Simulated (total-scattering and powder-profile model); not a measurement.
# Pair distribution function of Fe₂O₃

Hematite (Fe₂O₃) (space group R3̄c, No. 167); a = 5.038 Å and c = 13.772 Å. G(r) = 4πr(ρ(r) − ρ₀) was simulated for X-rays from the atoms' positions and thermal motion, cut at Q = 24 Å⁻¹ as a measurement would be.

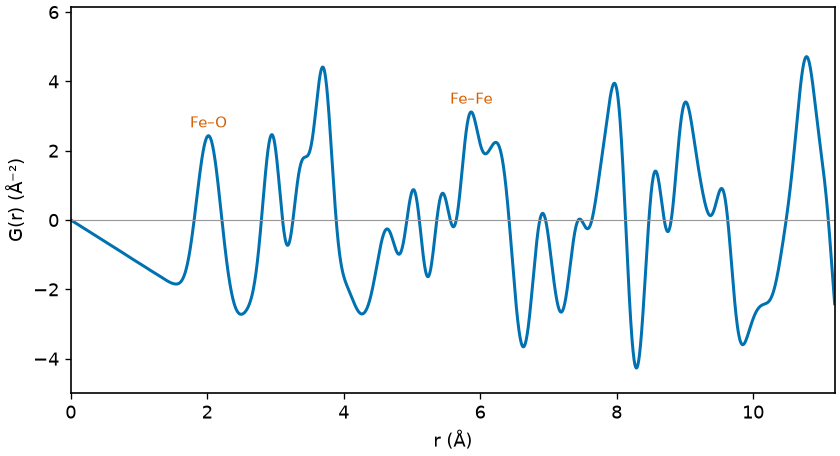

The first peak, at 2.02 Å, comes from Fe–O pairs: in the structure Fe has three O neighbours at 1.95 Å. Fe–O pairs at 2.12 Å lie under the same peak or beside it. Next come O–O pairs at 2.67 to 2.89 Å and Fe–Fe pairs at 2.90 to 2.97 Å. With X-rays a pair counts by the product of its electrons: Fe–Fe weighs 11 times as much as O–O. Below the first distance there are no pairs, so G(r) falls along −4πρ₀r, here with ρ₀ = 0.099 atoms/Å³.

| pair | distance (Å) | neighbours per first atom |
| --- | --- | --- |
| Fe–O | 1.95 | 3 |
| Fe–O | 2.12 | 3 |
| O–O | 2.67 to 2.89 | 8 |
| Fe–Fe | 2.90 to 2.97 | 4 |
| O–O | 3.04 | 4 |
| Fe–Fe | 3.36 | 3 |
| Fe–O | 3.40 | 3 |
